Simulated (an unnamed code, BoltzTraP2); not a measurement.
**Strain and the band edges of CrAgS2**

What does a small strain do to the gap and valleys of CrAgS2?

Main program and level: unnamed code; DFT PBEsol, scalar-relativistic, plane waves, PAW.

The database entry behind the starting cell differs from later determinations by our own check (c about 0.3 % short), so it need not match the best structure at ambient conditions.

### 1. Set-up

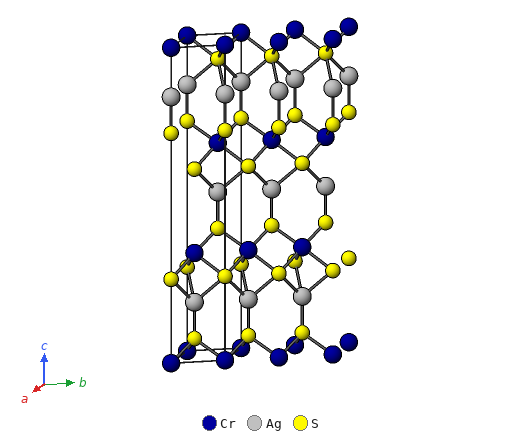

Start, viewed slightly off an axis; chromium blue, silver light grey, sulfur yellow. 1×3×1 cells are drawn. This picture shows the conventional cell, with its axes. Bonds to atoms that aren't drawn are left out. Some periodic images of atoms are drawn too.

### 2. Run at the given cell

The cell keeps its given size, so that the results do not carry the functional's error in volume. The ions relax in it.

File input.yaml:

```yaml
crystal:
  lattice:
    - [1.7487, 1.009612, 6.827]
    - [-1.7487, 1.009612, 6.827]
    - [0.0, -2.019225, 6.827]
  atoms:
    - { symbol: Cr, position: [1.0, 0.0, 0.0], spin: 2.93 }
    - { symbol: Ag, position: [0.844, 0.844, 0.844] }
    - { symbol: S, position: [0.7287, 0.7287, 0.7287] }
    - { symbol: S, position: [0.2659, 0.2659, 0.2659] }
kpoints:
  mp_grid: { grid: [9, 9, 9] }
hamiltonian:
  xc: pbesol
scf:
  occupations: { method: gaussian, width: 0.02 }
output:
  forces: true
  stress: true
  eigenvalues: true
  populations: true
magnetization:
  spin_polarized: true
relax:
  adjacent_minimum: "off"
  f_tol: 0.001
  max_steps: 60
```

On the command line:

```sh
dft run input.yaml --threads 2 --pin off --max-ram 5120MiB --backend cpu --events-out ev --progress --plain --runs-dir out
```

Numbers of over 12 decimals in the logs are rounded to 6 here.

What it wrote:

```text
[...]
- { symbol: Ag, position: [0.845696, 0.845696, 0.845696] }
    - { symbol: S, position: [0.726909, 0.726909, 0.726909] }
    - { symbol: S, position: [0.266826, 0.266826, 0.266826] }
--- Löwdin populations: 4 sites ---
  site symbol       q [e]    m [muB]
     0     Cr     13.3576     3.0144
     1     Ag     18.4839     0.0357
     2      S      6.3830    -0.0861
     3      S      6.5184    -0.0113
  spilling = 0.005714 (of n_electrons = 45.000000)
[key lines of the parts left out:]
SCF converged after 4 iterations
Magnetization: 3.0000 μB (24.0000 up, 21.0000 down)
Free energy (F): -12643.074308 eV
Fermi energy:    10.468128 eV
P = ⅓ Tr σ = -3.3977 GPa (-33.977 kbar)
```

Elapsed: 53 s, on 2 threads of Intel Xeon 6975P-C (Granite Rapids), shared host; peak memory 0.61 GiB; 1.7 min of CPU time.

Step by step:

```
step  energy less that of the first step (eV)  largest force component (eV/Å)
   1                                   0.0000                          0.5743
   2                                  -0.0170                          0.1955
   3                                  -0.0201                          0.0217
   4                                  -0.0201                          0.0070
   5                                  -0.0201                          0.0019
   6                                  -0.0201                          0.0000
```

Forces are held to the 6 operations that the run works with; a distortion that breaks them can't arise in this run.

The atoms that moved most (Å):

```
atom     dx     dy      dz  length
  S3  0.000  0.000  -0.037   0.037
 Ag2  0.000  0.000   0.035   0.035
  S4  0.000  0.000   0.019   0.019
 Cr1  0.000  0.000  -0.017   0.017
```

Numbers from this step:

```
free energy                         : -12643.0743 eV
magnetization                       : 3.000 μB
absolute magnetization              : 3.248 μB
site moments                        : 2.636, 0.01219, -0.05438, -0.01535 μB
pressure                            : -3.398 GPa
energy per atom                     : -3160.7686 eV
volume per atom                     : 18.08 Å³
gap by spin                         : 0.7986, 0.8304 eV
VBM k                               : 0, 0.1111, -0.1111
CBM k                               : 0.1111, -0.4444, -0.4444
gap on the ground-state mesh        : 0.6427 eV
direct gap on the ground-state mesh : 0.8182 eV
```

The relaxation ends 5.0 meV an atom lower, with a largest force component of 2.5e-5 eV/Å.

### 3. Curvature at the band edges

The curvature is taken from levels at small steps around each extremum, in 13 directions and at two step lengths.

File input.yaml:

```yaml
crystal:
  lattice:
    - [1.7486999286, 1.0096122079, 6.8270000246]
    - [-1.7486999286, 1.0096122079, 6.8270000246]
    - [0.0, -2.0192249157, 6.8269999507]
  atoms:
    - { symbol: Cr, position: [0.9991690172, -0.0008309828, -0.0008309828], spin: 2.9 }
    - { symbol: Ag, position: [0.8456963876, 0.8456963876, 0.8456963876] }
    - { symbol: S, position: [0.7269089691, 0.7269089691, 0.7269089691] }
    - { symbol: S, position: [0.2668256262, 0.2668256262, 0.2668256262] }
kpoints:
  mp_grid: { grid: [9, 9, 9] }
hamiltonian:
  xc: pbesol
scf:
  occupations: { method: gaussian, width: 0.01 }
  n_extra_bands: 10
output:
  eigenvalues: true
  populations: true
  eigenstates:
    kpoints:
      - [0.249284899, -0.341407955, -0.341407955]
      - [0.251511413, -0.343634469, -0.341407955]
      - [0.250570378, -0.340122477, -0.343978912]
      - [0.257977306, -0.332715549, -0.332715549]
      - [0.251768253, -0.342073368, -0.343225897]
      - [0.249950312, -0.343891309, -0.339590014]
      - [0.257005742, -0.336835879, -0.335261496]
      - [0.244712823, -0.349128798, -0.347554415]
      [... 257 more points cut here ...]
magnetization:
  spin_polarized: true
checkpoint:
  read: start.run
  write: ck
  compress: false
  write_wavefunctions: false
  write_every: 100000
```

What it wrote:

```text
[...]
k-point 2 ↑: bands = [... 19 lower, 8.3624, 8.8934, 9.4064, 9.7317, 10.1208, 11.1976, 12.1718, 13.3775, ... 6 higher]
  k-point 84 ↓: bands = [... 19 lower, 8.9000, 9.3118, 11.5102, 11.7684, 12.3204, 12.9839, 13.6923, 14.2828, ... 6 higher]
--- Löwdin populations: 4 sites ---
  site symbol       q [e]    m [muB]
     0     Cr     13.3576     3.0144
     1     Ag     18.4839     0.0357
     2      S      6.3830    -0.0861
     3      S      6.5184    -0.0113
  spilling = 0.005714 (of n_electrons = 45.000000)
[key lines of the parts left out:]
SCF converged after 2 iterations
Magnetization: 3.0000 μB (24.0000 up, 21.0000 down)
Free energy (F): -12643.074329 eV
Fermi energy:    10.468135 eV
```

Wall time 27 s (2 threads); peak memory 0.78 GiB.

Numbers from this step:

```yaml
gap: 0.5918 eV
least_direct_gap_at_the_extrema: 0.7827 eV
```

Principal masses from central differences at 0.008 and 0.03 1/Å; none where several bands meet, where no mass tensor could be fitted or where the gap at the point is too small for a parabola. Band extrema:

```
      band                point      k1       k2       k3  valleys in the zone  degeneracy  E - E_VBM (eV)  direct gap there (eV)  m1 (m_e)  m2 (m_e)  m3 (m_e)  DOS mass of one valley (m_e)  conductivity mass (m_e)  non-parabolicity (1/eV)
conduction  (-0.75,-0.34,-0.34)  0.2493  -0.3414  -0.3414                    6           1          0.5918                  1.062     0.438     0.453      4.92                         0.992                    0.639                        -
conduction                    F       0     -0.5     -0.5                    3           1          0.5993                    1.2         -         -         -                             -                        -                        -
conduction       (0.2,0.2,0.48)  0.2008   0.2008   0.4804                    6           1          0.6488                 0.7827     0.268     0.405     0.477                         0.373                    0.362                        -
   valence       (0,0.17,-0.17)       0   0.1733  -0.1733                    6           1               0                  1.021      0.36      1.94       2.1                          1.14                    0.796                        -
   valence   (-0.61,-0.5,-0.39)  0.3904     -0.5  -0.3904                    6           1         -0.0721                  1.415      1.56      3.66      8.77                          3.68                     2.91                        -
```

The refined gap is 0.592 eV, 51 meV under the value on the ground-state mesh, which misses an extremum.

### 4. Strained cell: uniform, +0.5 %

Uniform scaling of the cell gives the volume potentials and the stiffness against it.

The cell differs from the one that the last finished run ended in (a 7.119 → 7.155 Å, b 7.119 → 7.155 Å, c 7.119 → 7.155 Å).

File input.yaml:

```yaml
crystal:
  lattice:
    - [1.7574434283, 1.0146602689, 6.8611350248]
    - [-1.7574434283, 1.0146602689, 6.8611350248]
    - [0.0, -2.0293210403, 6.8611349505]
  atoms:
    - { symbol: Cr, position: [0.9991690172, -0.0008309828, -0.0008309828], spin: 2.9 }
    - { symbol: Ag, position: [0.8456963876, 0.8456963876, 0.8456963876] }
    - { symbol: S, position: [0.7269089691, 0.7269089691, 0.7269089691] }
    - { symbol: S, position: [0.2668256262, 0.2668256262, 0.2668256262] }
kpoints:
  mp_grid: { grid: [9, 9, 9] }
hamiltonian:
  xc: pbesol
scf:
  occupations: { method: gaussian, width: 0.01 }
  n_extra_bands: 7
output:
  forces: true
  stress: true
  eigenvalues: true
  populations: true
  eigenstates:
    kpoints:
      - [-0.249284899, 0.341407955, 0.341407955]
      - [0.341407955, -0.249284899, 0.341407955]
      - [0.341407955, 0.341407955, -0.249284899]
      - [0.0, 0.5, 0.5]
      - [0.5, 0.0, 0.5]
      - [0.5, 0.5, 0.0]
      - [-0.200821709, -0.200821709, -0.480354393]
      - [-0.200821709, -0.480354393, -0.200821709]
      - [-0.480354393, -0.200821709, -0.200821709]
      - [0.0, -0.173294225, 0.173294225]
      - [-0.173294225, 0.0, 0.173294225]
      - [-0.173294225, 0.173294225, 0.0]
  write_potential: true
  volumetric_format: npy
magnetization:
  spin_polarized: true
relax:
  adjacent_minimum: "off"
  f_tol: 0.002
  max_steps: 30
```

What it wrote:

```text
[...]
Crystal: 4 atoms, lattice volume = 73.409 Å³
Basis set: ecut = 420 eV, 1415 PW (Γ), FFT grids on a1−a2, a2, −a2+a3, exchange–correlation on 48×96×48 points (8 copies of the dense FFT grid, shifted against one another)
Bands: 30, of which v1, the nominal top of the filled ones, is band 23 counted from 1 (22 counted from 0)
[...]
- { symbol: Ag, position: [0.845608, 0.845608, 0.845608] }
    - { symbol: S, position: [0.726673, 0.726673, 0.726673] }
    - { symbol: S, position: [0.267136, 0.267136, 0.267136] }
--- Löwdin populations: 4 sites ---
  site symbol       q [e]    m [muB]
     0     Cr     13.3480     3.0292
     1     Ag     18.4871     0.0345
     2      S      6.3892    -0.0923
     3      S      6.5218    -0.0185
  spilling = 0.005641 (of n_electrons = 45.000000)
[key lines of the parts left out:]
SCF converged after 3 iterations
Magnetization: 3.0000 μB (24.0000 up, 21.0000 down)
Free energy (F): -12643.047370 eV
Fermi energy:    10.239874 eV
P = ⅓ Tr σ = -4.5020 GPa (-45.020 kbar)
```

The job ended after 46 s (2 threads; peak memory 0.62 GiB; 88 s of CPU time).

Relaxation path:

```
step  energy less that of the first step (eV)  largest force component (eV/Å)
   1                                   0.0000                          0.0653
   2                                  -0.0003                          0.0146
   3                                  -0.0003                          0.0021
   4                                  -0.0003                          0.0006
```

The run keeps the 6 symmetry operations that it works with, so distortions that break them were not tested.

The relaxed structure:

```
Cr Ag S
1.0
     1.75744    1.01466    6.86114
    -1.75744    1.01466    6.86114
     0.00000   -2.02932    6.86113
Cr Ag S
1 1 2
Cartesian
  1.7574 1.0147 6.8443
  0.0000 0.0000 17.4055
  0.0000 0.0000 14.9574
  0.0000 0.0000 5.4986
```

From the run's Fermi level; bands 1 to 45 are filled; both spin channels merged, filled and empty levels each in order. Levels at the listed points:

```
     k1       k2       k3  band 43 (eV)  band 44 (eV)  band 45 (eV)  band 46 (eV)  band 47 (eV)  band 48 (eV)
-0.2493   0.3414   0.3414        -1.521       -0.9603       -0.7832        0.3375        0.9907          1.85
 0.3414  -0.2493   0.3414        -1.521       -0.9603       -0.7832        0.3375        0.9907          1.85
 0.3414   0.3414  -0.2493        -1.521       -0.9603       -0.7832        0.3375        0.9907          1.85
      0      0.5      0.5        -1.427        -1.072       -0.9124        0.3457         1.808         1.908
    0.5        0      0.5        -1.427        -1.072       -0.9124        0.3457         1.808         1.908
    0.5      0.5        0        -1.427        -1.072       -0.9124        0.3457         1.808         1.908
-0.2008  -0.2008  -0.4804        -1.407       -0.5608       -0.4459        0.3225        0.5365         1.541
-0.2008  -0.4804  -0.2008        -1.407       -0.5608       -0.4459        0.3225        0.5365         1.541
-0.4804  -0.2008  -0.2008        -1.407       -0.5608       -0.4459        0.3225        0.5365         1.541
      0  -0.1733   0.1733        -1.108       -0.8669       -0.3134        0.7124         1.127         1.453
-0.1733        0   0.1733        -1.108       -0.8669       -0.3134        0.7124         1.127         1.453
-0.1733   0.1733        0        -1.108       -0.8669       -0.3134        0.7124         1.127         1.453
```

The pressure is -4.50 GPa.

First to last step the energy falls by 0.000 eV; the largest move, 0.006 Å, is that of S4.

### 5. Strained cell: uniform, -0.5 %

The opposite sign, so that central differences cancel the even orders.

The cell differs from the one that the last finished run ended in (a 7.155 → 7.084 Å, b 7.155 → 7.084 Å, c 7.155 → 7.084 Å).

Changes to input.yaml since step 4:

```diff
@@ -2,5 +2,5 @@
   lattice:
-    - [1.7574434283, 1.0146602689, 6.8611350248]
-    - [-1.7574434283, 1.0146602689, 6.8611350248]
-    - [0.0, -2.0293210403, 6.8611349505]
+    - [1.739956429, 1.0045641468, 6.7928650245]
+    - [-1.739956429, 1.0045641468, 6.7928650245]
+    - [0.0, -2.0091287912, 6.792864951]
   atoms:
```

What it wrote:

```text
[...]
Crystal: 4 atoms, lattice volume = 71.239 Å³
Basis set: ecut = 420 eV, 1397 PW (Γ), FFT grids on a1−a2, a2, −a2+a3, exchange–correlation on 48×96×48 points (8 copies of the dense FFT grid, shifted against one another)
Bands: 30, of which v1, the nominal top of the filled ones, is band 23 counted from 1 (22 counted from 0)
[...]
- { symbol: Ag, position: [0.845776, 0.845776, 0.845776] }
    - { symbol: S, position: [0.727138, 0.727138, 0.727138] }
    - { symbol: S, position: [0.266532, 0.266532, 0.266532] }
--- Löwdin populations: 4 sites ---
  site symbol       q [e]    m [muB]
     0     Cr     13.3675     2.9993
     1     Ag     18.4806     0.0370
     2      S      6.3767    -0.0797
     3      S      6.5147    -0.0041
  spilling = 0.005789 (of n_electrons = 45.000000)
[key lines of the parts left out:]
SCF converged after 4 iterations
Magnetization: 3.0000 μB (24.0000 up, 21.0000 down)
Free energy (F): -12643.093225 eV
Fermi energy:    10.701201 eV
P = ⅓ Tr σ = -2.1963 GPa (-21.963 kbar)
```

The job ended after 49 s (2 threads; peak memory 0.66 GiB; 94 s of CPU time).

Relaxation path:

```
step  energy less that of the first step (eV)  largest force component (eV/Å)
   1                                   0.0000                          0.0679
   2                                  -0.0003                          0.0157
   3                                  -0.0003                          0.0021
   4                                  -0.0003                          0.0000
```

The run keeps the 6 symmetry operations that it works with, so distortions that break them were not tested.

Final coordinates:

```xyz
4
Lattice="1.7400 1.0046 6.7929 -1.7400 1.0046 6.7929 0.0000 -2.0091 6.7929" Properties=species:S:1:pos:R:3 pbc="T T T"
Cr    1.7400    1.0046    6.7756
Ag    0.0000    0.0000   17.2357
S     0.0000    0.0000   14.8181
S     0.0000    0.0000    5.4315
```

From the run's Fermi level; bands 1 to 45 are filled; both spin channels merged, filled and empty levels each in order. Levels at the listed points:

```
     k1       k2       k3  band 43 (eV)  band 44 (eV)  band 45 (eV)  band 46 (eV)  band 47 (eV)  band 48 (eV)
-0.2493   0.3414   0.3414        -1.528       -0.9155       -0.7265        0.2756         1.092         1.893
 0.3414  -0.2493   0.3414        -1.528       -0.9155       -0.7265        0.2756         1.092         1.893
 0.3414   0.3414  -0.2493        -1.528       -0.9155       -0.7265        0.2756         1.092         1.893
      0      0.5      0.5        -1.431        -1.028       -0.8573        0.2827         1.927         1.931
    0.5        0      0.5        -1.431        -1.028       -0.8573        0.2827         1.927         1.931
    0.5      0.5        0        -1.431        -1.028       -0.8573        0.2827         1.927         1.931
-0.2008  -0.2008  -0.4804        -1.392       -0.5048       -0.3905        0.4067        0.4927         1.603
-0.2008  -0.4804  -0.2008        -1.392       -0.5048       -0.3905        0.4067        0.4927         1.603
-0.4804  -0.2008  -0.2008        -1.392       -0.5048       -0.3905        0.4067        0.4927         1.603
      0  -0.1733   0.1733        -1.089       -0.8171       -0.2552        0.7602         1.099         1.558
-0.1733        0   0.1733        -1.089       -0.8171       -0.2552        0.7602         1.099         1.558
-0.1733   0.1733        0        -1.089       -0.8171       -0.2552        0.7602         1.099         1.558
```

The pressure is -2.20 GPa.

First to last step the energy falls by 0.000 eV; the largest move, 0.006 Å, is that of S4.

[end of part 1 of 3]

[Launcher and loader lines and one remark on files are left out of these logs.]

[Logs are printed without paths, hosts, clocks, repeated set-up lines and the standing remarks that a program may print on its own settings, such as how far it seeks lower states.]

[Hosts, paths, dates, database ids (printed as entryN), source tags and the programs' standing remarks are cut or masked in the printed files.]
